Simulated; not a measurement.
# CH2FNSSi: single points with varied inputs, part 2 of 2

Gaussian basis; the settings change from run to run.

## Step 9: wPBEh/pcseg-2

Set apart from the defaults: finite nuclei.

The input, in.yaml:

```yaml
crystal:
  periodic: [false, false, false]
  atoms:
    - {symbol: F, position_ang: [-2.420202, 0.296619, 0.303489]}
    - {symbol: Si, position_ang: [-0.890679, 0.591790, 0.594749]}
    - {symbol: N, position_ang: [0.226731, 0.775144, -0.727547]}
    - {symbol: C, position_ang: [0.406538, -0.359534, -0.117321]}
    - {symbol: S, position_ang: [1.483840, -1.659109, -0.415251]}
    - {symbol: H, position_ang: [-0.812019, 1.396256, 1.818114]}
    - {symbol: H, position_ang: [2.067190, -1.109267, -1.501832]}
basis:
  gaussian: {orbitals: pcseg-2, nuclear_model: gaussian}
hamiltonian: {xc: {name: wPBEh}}
output: {forces: true}
```

Run with:

```console
$ dft run in.yaml --threads 2 --pin off --events-out ev --progress --plain --max-ram 4352MiB
```

The program printed:

```text
Functional definition: wPBEh
  name "wPBEh"
  cite "Heyd, Scuseria & Ernzerhof, J. Chem. Phys. 118, 8207 (2003) doi:10.1063/1.1564060"
  cite "Krukau, Vydrov, Izmaylov & Scuseria, J. Chem. Phys. 125, 224106 (2006) doi:10.1063/1.2404663"
  cite "Heyd & Scuseria, J. Chem. Phys. 120, 7274 (2004) doi:10.1063/1.1668634"
  cite "Ernzerhof & Perdew, J. Chem. Phys. 109, 3313 (1998) doi:10.1063/1.476928"
  cite "Perdew, Burke & Ernzerhof, Phys. Rev. Lett. 77, 3865 (1996) doi:10.1103/PhysRevLett.77.3865"
  parent pbe
  parameter a = 0.25
  parameter omega = 0.11/bohr
  exchange = wpbe_x - a*pbe_x_sr(omega) + a*exact_x_sr(omega)
  correlation = pbe_c
1145 factors; their error is unknown
76 factors; integrals over basis functions are off by at most 6.6e-7 eV
mean field evaluation 1: about -23969.9237 eV, gradient 7.4e1 eV
mean field evaluation 2: about -23886.3392 eV, gradient 1.7e2 eV
mean field evaluation 4: about -23980.2789 eV, gradient 2.5e1 eV
mean field evaluation 8: about -23981.4766 eV, gradient 2.0e-1 eV
mean field evaluation 16: about -23981.5699 eV, gradient 3.3e-3 eV
mean field -23981.56992063 eV, -881.3064392911 hartree, gradient 2.8e-5 eV, S^2 0.000000; 0 other end points of the search recorded, 0 dependent functions left out
the calculation of the forces begins
reference -23981.56996413 eV, -881.3064408897 hartree; 27, 27 occupied and 159, 159 virtual orbitals, 1145 factors
Total energy: -23981.56996413 eV, -881.3064408897 hartree
Atom 0 at    -2.420202     0.296619     0.303489 Å, force     0.048399     0.004012    -0.000217 eV/Å
Atom 1 at    -0.890679     0.591790     0.594749 Å, force    -0.029854     0.026653     0.011315 eV/Å
Atom 2 at     0.226731     0.775144    -0.727547 Å, force    -0.014198    -0.034066     0.037784 eV/Å
Atom 3 at     0.406538    -0.359534    -0.117321 Å, force    -0.053040     0.068920    -0.006080 eV/Å
Atom 4 at     1.483840    -1.659109    -0.415251 Å, force     0.047598    -0.051614    -0.013204 eV/Å
Atom 5 at    -0.812019     1.396256     1.818114 Å, force     0.000562    -0.015443    -0.027151 eV/Å
Atom 6 at     2.067190    -1.109267    -1.501832 Å, force     0.000533     0.001537    -0.002446 eV/Å
Dipole moment:     0.145806    -0.059039     0.245038 e Å
```

It took 5.5 s on 2 threads of Arm Neoverse V2, shared host; peak memory 0.44 GiB.

Largest force 0.087 eV/Å, dipole 1.40 D.

## Step 10: RPA/pcseg-2

Options: coordinates scaled by 0.92, high accuracy, the search for lower states set to light.

The input, in.yaml:

```yaml
crystal:
  periodic: [false, false, false]
  atoms:
    - {symbol: F, position_ang: [-2.226585, 0.272890, 0.279210]}
    - {symbol: Si, position_ang: [-0.819425, 0.544447, 0.547169]}
    - {symbol: N, position_ang: [0.208592, 0.713133, -0.669343]}
    - {symbol: C, position_ang: [0.374015, -0.330771, -0.107936]}
    - {symbol: S, position_ang: [1.365133, -1.526380, -0.382031]}
    - {symbol: H, position_ang: [-0.747058, 1.284556, 1.672665]}
    - {symbol: H, position_ang: [1.901815, -1.020525, -1.381685]}
basis:
  gaussian: {orbitals: pcseg-2}
hamiltonian: {xc: {name: HF}}
correlation: {method: rpa}
accuracy: high
scf: {lower_state_search: light}
```

Same command.

The program printed:

```text
Functional definition: HF
  name "HF"
  cite "Fock, Z. Phys. 61, 126 (1930) doi:10.1007/BF01340294"
  parent pbe
  exchange = exact_x
  correlation = 0
3327 factors; integrals over basis functions are off by at most 3.9e-9 eV
mean field evaluation 1: about -23925.2241 eV, gradient 4.7e1 eV
mean field evaluation 2: about -23925.5429 eV, gradient 4.8e1 eV
mean field evaluation 4: about -23930.4355 eV, gradient 4.4e0 eV
mean field evaluation 8: about -23930.5314 eV, gradient 5.4e-1 eV
mean field evaluation 16: about -23930.5342 eV, gradient 2.2e-6 eV
mean field -23930.53423257 eV, -879.4309123483 hartree, gradient 3.8e-8 eV, S^2 0.000000; 0 other end points of the search recorded, 0 dependent functions left out
13 core orbitals not correlated: weight in the atoms' cores, before any rotation towards them, 1.000 or more for the frozen orbitals, at most 0.000 for the correlated occupied ones
reference -23930.53423257 eV, -879.4309123483 hartree; 14, 14 occupied and 159, 159 virtual orbitals, 3327 factors
Total energy: -23957.22728935 eV, -880.4118640918 hartree
```

It took 23 s on 2 threads of Arm Neoverse V2, shared host; peak memory 1.1 GiB.

## Step 11: The runs in one table

| level | charge | multiplicity | geometry | functions | energy (eV) | time |
| --- | --- | --- | --- | --- | --- | --- |
| LC-wPBE/aug-cc-pVTZ | 0 | 1 | relaxed | 284 | -23983.392 | 47 s |
| wPBEh/def2-TZVPP | 0 | 1 | relaxed | 205 | -23981.345 | 10 s |
| SVWN5/pcseg-2 | 0 | 1 | scaled | 186 | -23930.558 | 1.1 s |
| wB97/x2c-TZVPPall | 0 | 1 | relaxed | 205 | -24041.382 | 11 s |
| wB97X-V/def2-TZVPD | 0 | 1 | relaxed | 221 | -23987.977 | 13 s |
| B2GP-PLYP/aug-cc-pVTZ | 0 | 1 | relaxed | 284 | -23979.436 | 46 s |
| r2SCANh/6-31G* | 0 | 3 | relaxed | 87 | -23980.517 | 24 s |
| wPBEh/pcseg-2 | 0 | 1 | relaxed | 186 | -23981.570 | 5.5 s |
| RPA/pcseg-2 | 0 | 1 | scaled | 186 | -23957.227 | 23 s |

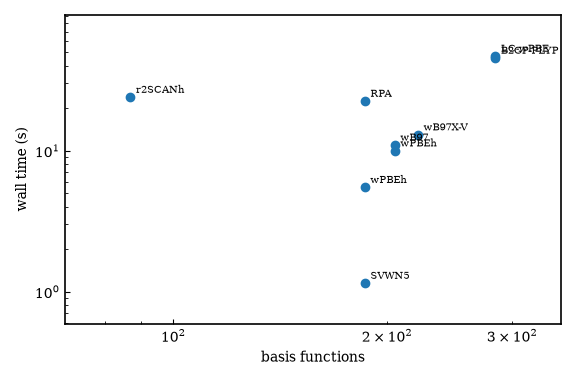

Wall time against the number of basis functions (shared host).

## Step 12: Results

What follows sums up all 2 parts.

| quantity | value |
| --- | --- |
| runs | 9 |
| quickest | SVWN5/pcseg-2, 1.1 s |
| slowest | LC-wPBE/aug-cc-pVTZ, 47 s |
| spread of total energies, same state and geometry | 61.9 eV |
| dipole, same state and geometry | 1.36 to 1.41 D |

Run time spans a factor of 41, from SVWN5/pcseg-2 to LC-wPBE/aug-cc-pVTZ. The jobs differ in tasks and options as well as level. Total energies at one charge and spin differ by 62 eV between levels, so only differences within one level mean anything. Some of these runs are scalar-relativistic and others not, which shifts the totals of all-electron atoms past neon by eV; core potentials, where a basis has them, take the core out of the total altogether. At the PBE0-D4/def2-TZVP geometry and in the same state, runs without warnings or point charges leave forces up to 0.55 eV/Å (wB97/x2c-TZVPPall). At that geometry and state the dipole changes by 4 % between the lowest and highest value.
